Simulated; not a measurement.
## Geometry relaxation of Be₂₄F (part 1 of 3)

The run: geometry relaxation of Be₂₄F (slab, 25 atoms in the cell). Method and program: DFT, PBE, plane waves, PAW, spin-polarised.

The structure derives from an entry of the Crystallography Open Database. Some settings of this run were made unusual or wrong on purpose. The input holds or restrains some coordinates. Forces given for the steps count only the free coordinates. Figures and captions count atoms from 1; the log counts them from 0 in places.

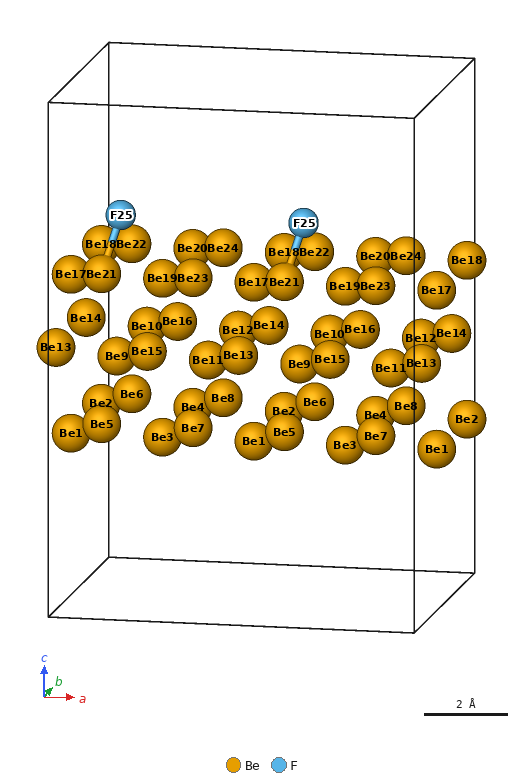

**Figure 1.** The structure as given in the input (ball-and-stick view of the 2 × 1 repeat of the cell, with the vacuum cut short, seen slightly off an axis; atoms are numbered from 1 in the order of the input). An atom can appear more than once, as a periodic image.

**Input**
```yaml
crystal:
  lattice:
    - [4.5254381414, 0.0, 0.0]
    - [0.0, 7.1336190818, 0.0]
    - [0.0, 0.0, 19.8685529777]
  atoms:
    - { symbol: Be, position: [0.0, 0.375, 0.2013231665] }
    - { symbol: Be, position: [0.0, 0.875, 0.2013231665] }
    - { symbol: Be, position: [0.5, 0.375, 0.2013231665] }
    - { symbol: Be, position: [0.5, 0.875, 0.2013231665] }
    - { symbol: Be, position: [0.25, 0.125, 0.2341987732] }
    - { symbol: Be, position: [0.25, 0.625, 0.2341987732] }
    - { symbol: Be, position: [0.75, 0.125, 0.2341987732] }
    - { symbol: Be, position: [0.75, 0.625, 0.2341987732] }
    - { symbol: Be, position: [0.25, 0.375, 0.2999499865] }
    - { symbol: Be, position: [0.25, 0.875, 0.2999499865] }
    - { symbol: Be, position: [0.75, 0.375, 0.2999499865] }
    - { symbol: Be, position: [0.75, 0.875, 0.2999499865] }
    - { symbol: Be, position: [0.0, 0.125, 0.3268353583] }
    - { symbol: Be, position: [0.0, 0.625, 0.3268353583] }
    - { symbol: Be, position: [0.5, 0.125, 0.3268353583] }
    - { symbol: Be, position: [0.5, 0.625, 0.3268353583] }
    - { symbol: Be, position: [0.0, 0.375, 0.3993099146] }
    - { symbol: Be, position: [0.0, 0.875, 0.3993099146] }
    - { symbol: Be, position: [0.5, 0.375, 0.3993099146] }
    - { symbol: Be, position: [0.5, 0.875, 0.3993099146] }
    - { symbol: Be, position: [0.25, 0.125, 0.4211958962] }
    - { symbol: Be, position: [0.25, 0.625, 0.4211958962] }
    - { symbol: Be, position: [0.75, 0.125, 0.4211958962] }
    - { symbol: Be, position: [0.75, 0.625, 0.4211958962] }
    - { symbol: F, position: [0.3333333333, 0.1875, 0.4905908258] }
basis:
  ecutwfc: 420
kpoints:
  mp_grid: { grid: [6, 4, 1] }
hamiltonian:
  xc: pbe
scf:
  occupations: { method: gaussian, width: 0.1 }
  max_iter: 75
output:
  forces: true
  eigenvalues: true
relax:
  adjacent_minimum: "off"
  f_tol: 0.025
  max_steps: 16
  constraints:
    - { sites: [0, 1, 2, 3, 4, 5, 6, 7, 8, 9, 10, 11, 12, 13, 14, 15, 16, 17, 18, 19, 20, 21, 22, 23] }
    - { sites: [24], fix: xy }
efield:
  axis: 3
  dipole_correction: true
  ramp_width: 0.04
magnetization:
  spin_polarized: true
  initial_magnetization: 15
```

Hardware: 4 threads of Arm Neoverse V1, 24 GiB of memory available, shared host.

Launch command:
```bash
dft run input.yaml --threads 4 --pin off --max-ram 12288MiB --backend cpu --events-out ev --progress --plain --runs-dir out
```

**What the program printed**
```
The last accepted step is kept in [file] (removed where the run ends without a failure and the disk answers)
Engine: dft, aarch64-unknown-linux-gnu
Pseudopotentials: kind: paw
Pseudopotential: Be, paw, valence charge 2, recommended cutoff 420 eV (normal), Be.paw
Pseudopotential: F, paw, valence charge 7, recommended cutoff 420 eV (normal), F.paw
Functional definition: PBE
  parameter kappa = 0.804
  parameter beta = 0.06672455060314922
  exchange = pbe_x(kappa = kappa, mu = beta*pi^2/3)
  correlation = pbe_c(beta = beta)
Crystal: 25 atoms, lattice volume = 641.412 Å³
Basis set: ecut = 420 eV, 12535 PW (Γ), exchange–correlation on 64×96×270 points (8 copies of the dense FFT grid, shifted against one another)
Bands: 60, of which v1, the nominal top of the filled ones, is band 28 counted from 1 (27 counted from 0)
Symmetry: 1 space group operations
k-points: 14 of 24 (time reversal used)
Non-local potential: Be, projectors of the file, l = 0: 2, l = 1: 2, l = 2: 1
Non-local potential: F, projectors of the file, l = 0: 2, l = 1: 2, l = 2: 1
PAW form: soft (Blöchl's): semilocal exchange-correlation on the pseudo side does not see the compensation charge
PAW one-centre angular grid: Be, 110 points (default); XC on 64 Gauss nodes
PAW one-centre angular grid: F, 110 points (default); XC on 64 Gauss nodes
Initial density: superposition of atomic densities (neutral atoms: chi_scale 0, normalization atom)
Starting moments: Σ|m| = 15 μB on 25 of 25 sites
Initial wavefunctions: pseudopotential atomic-orbital guess
Functional: x = pbe(κ = 0.804, μ = 0.2195149727645171), c = pbe(β = 0.06672455060314922)
SCF iter   1: F=—  HF=-3015.312292 eV  |F-HF|=—  |Δ(HF+E_count)|=         —  Δρ=1.61e-2 (↑9.95e-3 ↓1.61e-2)  dr2=2.66e1  dr2_m=2.68e-1  M=15.000 μB ∫|m|=15.001 μB  β_m=1.00  ethr=3.10e-3  p=-0.000 e·Å  D=-4.69e-8 V/Å  ΔV_dip=0.00 eV  dr2_dipole=4.49e-1  V_vac-E_F(+/−)=6.62/6.62 eV  ⟨swp⟩=13.8  Hψ=15313  notcnv=0  defer=225
efield: sawtooth ramp at fractional position 0.8260 (placed from the atoms, in the widest stretch of the axis that holds none; the zero of the levels goes with the place), width 0.0400; the density the first Hamiltonian is built on has a dipole p = -0.000 e·Å; the dipole correction subtracts the counter field D = -4.69e-8 V/Å, which shifts the + side's vacuum level by +0.00 eV against the − side's; the planar-averaged density in the ramp window peaks in size at 6.2e-8 e/Å³
preconditioner: auto → LDOS  [metal: Δε(μ)=0.029 eV  Ē_g=9.794 eV  σ=0.100 eV  W_gap=0.16  n_scr=72 (ndim 8)  ℏωp=10.7 eV  f_vac=0.539  D(μ)=8.91/eV (n_scr^D=38)]
spin=Collinear: LDOS preconditioning applied to the charge; magnetization (m = ρ↑ − ρ↓) channel mixes plain (no charge-response kernel on spin).
SCF iter   2: F=—  HF=-3027.203409 eV  |F-HF|=—  |Δ(HF+E_count)|=         —  Δρ=2.18e-2 (↑1.70e-2 ↓2.18e-2)  dr2=1.40e1  dr2_m=1.74e0  M=1.742 μB ∫|m|=1.818 μB  β_m=0.30  ethr=3.10e-3  p=-0.006 e·Å  D=-1.75e-3 V/Å  ΔV_dip=0.03 eV  dr2_dipole=9.57e-1  V_vac-E_F(+/−)=7.60/7.56 eV  ⟨swp⟩=2.4  Hψ=2902  notcnv=0  defer=546
Mixer restart at iter 2: flushing history
SCF iter   3: F=—  HF=-3026.953577 eV  |F-HF|=—  |Δ(HF+E_count)|=   2.50e-1  Δρ=1.53e-2 (↑1.23e-2 ↓1.53e-2)  dr2=5.38e0  dr2_m=9.20e-1  M=1.350 μB ∫|m|=1.425 μB  β_m=0.30  ethr=3.10e-3  p=-0.091 e·Å  D=-2.57e-2 V/Å  ΔV_dip=0.51 eV  dr2_dipole=3.84e-1  V_vac-E_F(+/−)=6.89/6.38 eV  ⟨swp⟩=2.8  Hψ=2199  notcnv=0  defer=549  κ⁻¹=1.0e0(r=1)
SCF iter   4: F=—  HF=-3026.763301 eV  |F-HF|=—  |Δ(HF+E_count)|=   1.90e-1  Δρ=8.90e-3 (↑8.90e-3 ↓8.77e-3)  dr2=2.31e-1  dr2_m=4.26e-1  M=1.544 μB ∫|m|=1.577 μB  β_m=0.30  ethr=3.10e-3  p=-0.234 e·Å  D=-6.61e-2 V/Å  ΔV_dip=1.31 eV  dr2_dipole=2.96e-2  V_vac-E_F(+/−)=5.76/4.45 eV  ⟨swp⟩=2.8  Hψ=2794  notcnv=0  defer=625  κ⁻¹=5.7e-3(r=2)
SCF iter   5: F=—  HF=-3027.229550 eV  |F-HF|=—  |Δ(HF+E_count)|=   4.66e-1  Δρ=6.96e-3 (↑6.45e-3 ↓6.96e-3)  dr2=1.13e-1  dr2_m=2.51e-1  M=1.131 μB ∫|m|=1.165 μB  β_m=0.30  ethr=4.20e-4  p=-0.201 e·Å  D=-5.67e-2 V/Å  ΔV_dip=1.13 eV  dr2_dipole=1.48e-3  V_vac-E_F(+/−)=5.88/4.75 eV  ⟨swp⟩=2.1  Hψ=1925  notcnv=0  defer=627  κ⁻¹=3.3e-3(r=3)
SCF iter   6: F=—  HF=-3027.484816 eV  |F-HF|=—  |Δ(HF+E_count)|=   2.55e-1  Δρ=4.93e-3 (↑4.86e-3 ↓4.93e-3)  dr2=4.68e-3  dr2_m=1.40e-1  M=0.926 μB ∫|m|=0.959 μB  β_m=0.30  ethr=2.05e-4  p=-0.209 e·Å  D=-5.91e-2 V/Å  ΔV_dip=1.17 eV  dr2_dipole=3.57e-4  V_vac-E_F(+/−)=5.63/4.46 eV  ⟨swp⟩=2.5  Hψ=1944  notcnv=0  defer=627  κ⁻¹=2.2e-4(r=4)
SCF iter   7: F=—  HF=-3027.627032 eV  |F-HF|=—  |Δ(HF+E_count)|=   1.42e-1  Δρ=3.72e-3 (↑3.72e-3 ↓3.72e-3)  dr2=1.52e-3  dr2_m=8.10e-2  M=0.731 μB ∫|m|=0.766 μB  β_m=0.30  ethr=8.52e-6  p=-0.210 e·Å  D=-5.94e-2 V/Å  ΔV_dip=1.18 eV  dr2_dipole=8.58e-5  V_vac-E_F(+/−)=5.61/4.43 eV  ⟨swp⟩=2.8  Hψ=2966  notcnv=0  defer=627  κ⁻¹=5.5e-5(r=5)
SCF iter   8: F=—  HF=-3027.708579 eV  |F-HF|=—  |Δ(HF+E_count)|=   8.15e-2  Δρ=2.83e-3 (↑2.83e-3 ↓2.82e-3)  dr2=4.56e-4  dr2_m=4.68e-2  M=0.586 μB ∫|m|=0.621 μB  β_m=0.39  ethr=2.77e-6  p=-0.210 e·Å  D=-5.94e-2 V/Å  ΔV_dip=1.18 eV  dr2_dipole=2.86e-5  V_vac-E_F(+/−)=5.60/4.42 eV  ⟨swp⟩=2.0  Hψ=1829  notcnv=0  defer=627
Mixer restart at iter 8: flushing history
spin-set hold released at iteration 8 (site moments contracting): the magnetisation degrees of freedom join the quasi-Newton model from the next iteration; the mixer history was flushed
SCF iter   9: F=—  HF=-3027.766928 eV  |F-HF|=—  |Δ(HF+E_count)|=   5.83e-2  Δρ=1.94e-3 (↑1.94e-3 ↓1.94e-3)  dr2=6.14e-4  dr2_m=2.21e-2  M=0.448 μB ∫|m|=0.484 μB  β_m=0.64  ethr=8.30e-7  p=-0.211 e·Å  D=-5.95e-2 V/Å  ΔV_dip=1.18 eV  dr2_dipole=7.75e-5  V_vac-E_F(+/−)=5.61/4.43 eV  ⟨swp⟩=3.7  Hψ=2741  notcnv=0  defer=627
density mixer auto → msr1: a metal under ldos (density of states about μ 0.74 of a free-electron gas's, 72 screened modes)
SCF iter  10: F=—  HF=-3027.821232 eV  |F-HF|=—  |Δ(HF+E_count)|=   5.43e-2  Δρ=2.76e-4 (↑2.53e-4 ↓2.76e-4)  dr2=1.96e-4  dr2_m=3.99e-4  M=0.115 μB ∫|m|=0.166 μB  β_m=0.81  ethr=8.30e-7  p=-0.214 e·Å  D=-6.03e-2 V/Å  ΔV_dip=1.20 eV  dr2_dipole=1.26e-5  V_vac-E_F(+/−)=5.61/4.42 eV  ⟨swp⟩=3.0  Hψ=2693  notcnv=0  defer=627
SCF iter  11: F=—  HF=-3027.822699 eV  |F-HF|=—  |Δ(HF+E_count)|=   1.47e-3  Δρ=1.59e-4 (↑1.55e-4 ↓1.59e-4)  dr2=1.90e-5  dr2_m=1.44e-4  M=0.081 μB ∫|m|=0.115 μB  β_m=0.90  ethr=3.56e-7  p=-0.213 e·Å  D=-6.02e-2 V/Å  ΔV_dip=1.20 eV  dr2_dipole=4.34e-6  V_vac-E_F(+/−)=5.62/4.42 eV  ⟨swp⟩=3.4  Hψ=2500  notcnv=0  defer=627
SCF iter  12: F=—  HF=-3027.823667 eV  |F-HF|=—  |Δ(HF+E_count)|=   9.67e-4  Δρ=6.05e-5 (↑5.88e-5 ↓6.05e-5)  dr2=1.74e-5  dr2_m=1.98e-5  M=0.036 μB ∫|m|=0.053 μB  β_m=0.95  ethr=2.84e-8  p=-0.213 e·Å  D=-6.01e-2 V/Å  ΔV_dip=1.19 eV  dr2_dipole=2.37e-7  V_vac-E_F(+/−)=5.62/4.42 eV  ⟨swp⟩=30.5  Hψ=18181  notcnv=0
SCF iter  13: F=—  HF=-3027.823846 eV  |F-HF|=—  |Δ(HF+E_count)|=   1.80e-4  Δρ=3.16e-5 (↑3.16e-5 ↓3.06e-5)  dr2=2.90e-6  dr2_m=5.48e-6  M=0.018 μB ∫|m|=0.027 μB  β_m=0.98  ethr=2.84e-8  p=-0.213 e·Å  D=-6.01e-2 V/Å  ΔV_dip=1.19 eV  dr2_dipole=8.82e-8  V_vac-E_F(+/−)=5.62/4.42 eV  ⟨swp⟩=11.2  Hψ=10067  notcnv=0
SCF iter  14: F=—  HF=-3027.823906 eV  |F-HF|=—  |Δ(HF+E_count)|=   5.99e-5  Δρ=1.28e-5 (↑1.28e-5 ↓1.26e-5)  dr2=1.45e-6  dr2_m=8.30e-7  M=0.006 μB ∫|m|=0.010 μB  β_m=0.97  ethr=5.27e-9  p=-0.213 e·Å  D=-6.01e-2 V/Å  ΔV_dip=1.19 eV  dr2_dipole=3.83e-8  V_vac-E_F(+/−)=5.62/4.42 eV  ⟨swp⟩=11.0  Hψ=8852  notcnv=0
SCF iter  15: F=—  HF=-3027.823916 eV  |F-HF|=—  |Δ(HF+E_count)|=   9.87e-6  Δρ=3.50e-6 (↑3.50e-6 ↓3.49e-6)  dr2=2.07e-7  dr2_m=5.49e-8  M=0.001 μB ∫|m|=0.002 μB  β_m=0.92  ethr=2.64e-9  p=-0.213 e·Å  D=-6.01e-2 V/Å  ΔV_dip=1.19 eV  dr2_dipole=7.91e-13  V_vac-E_F(+/−)=5.62/4.42 eV  ⟨swp⟩=11.0  Hψ=8266  notcnv=0
SCF iter  16: F=—  HF=-3027.823916 eV  |F-HF|=—  |Δ(HF+E_count)|=   4.24e-7  Δρ=1.34e-6 (↑1.34e-6 ↓1.26e-6)  dr2=1.11e-8  dr2_m=8.99e-9  M=0.000 μB ∫|m|=0.001 μB  β_m=0.94  ethr=3.76e-10  p=-0.213 e·Å  D=-6.01e-2 V/Å  ΔV_dip=1.19 eV  dr2_dipole=1.82e-10  V_vac-E_F(+/−)=5.62/4.42 eV  ⟨swp⟩=7.9  Hψ=5905  notcnv=0
SCF iter  17: F=-3027.823917 eV  HF=-3027.823917 eV  |F-HF|=5.66e-9  |Δ(HF+E_count)|=   6.21e-8  Δρ=4.44e-7 (↑4.44e-7 ↓4.23e-7)  dr2=1.91e-9  dr2_m=9.75e-10  M=0.000 μB ∫|m|=0.000 μB  ethr=2.02e-11  p=-0.213 e·Å  D=-6.01e-2 V/Å  ΔV_dip=1.19 eV  dr2_dipole=1.04e-10  V_vac-E_F(+/−)=5.62/4.42 eV  ⟨swp⟩=7.2  Hψ=5399  notcnv=0
WARN: the starting moments were not kept: the SCF closed with an absolute magnetisation of 2.2e-4 μB, where they sum to 15 μB in size (25 sites). That is at most 0.1 of that sum. Measured as dr2_m measures the in/out step, that magnetisation stands 1.1e-9 eV from none, at or under the dr2_threshold of 1.6e-5 eV: it is no larger than a step whose dr2_m would equal this threshold. The system may hold no moment; this SCF shows only that its start led to no more than that. To try another start: raise the starting moments (crystal.atoms[].spin, magnetization.per_species, magnetization.initial_magnetization, or on a non-collinear deck that types none of these the spinor_matrix: blocks that start its atoms; where the total moment is fixed, keep their sum and leave initial_magnetization as it is; typed ones take the place of any that the run laid by itself, positive ones on a crystal's lanthanoids without a Hubbard term where scf.initial_density.shell_occupations: [] is typed) or, if the notice of its spin-set hold's release reads "site moments contracting" or "site moments show no strong build", lengthen the hold (scf.mixing.spin_hold: { on: { confirm: 4 } }). Each may lead to a state that holds a moment. A second SCF, from the converged charge density, with the starting moments and any scf.initial_density.shell_occupations laid on it anew, would have followed, and was not run: the deck does not ask for one (magnetization.retry_lost_moments is false, the default). To let it run, set magnetization.retry_lost_moments: true and run the deck again, where that key's refused combinations let it; where memory then withholds it, that run's warning says so.
SCF 1 converged in 17 iterations: F = -3027.823917 eV  dr2 = 1.91e-9
  greatest PAW one-centre occupation: 0.933 electrons in one spin orbital (limit 2), on the F atom at site 24 (counted from 0), in its partial waves of l = 0
relax step   1: F+E_penalty+E_count = -3027.82391653 eV  Δ(F+E_penalty+E_count) = +0.000e0 eV  max|allowed force component| = 3.410e-1 eV/Å  Δτ_max = 0.0000 Å  (17 SCF iters, dr2 threshold 1.56e-5 eV, accepted)
Initial density: handed on by an earlier stage of this run
Starting moments: Σ|m| = 15 μB on 25 of 25 sites; this step starts from the density that it was given
Initial wavefunctions: those handed on with the density
iter 1 solved again at ethr=7.28e-7 eV; its pass at ethr=3.10e-3 eV (dr2=4.00e-4 eV) is discarded
```

Timing: the run behind this (25 atoms in its input) took 2.7 min (wall time) on 4 threads of Arm Neoverse V1. The machine was shared, so the time is rough. The program was a development build.
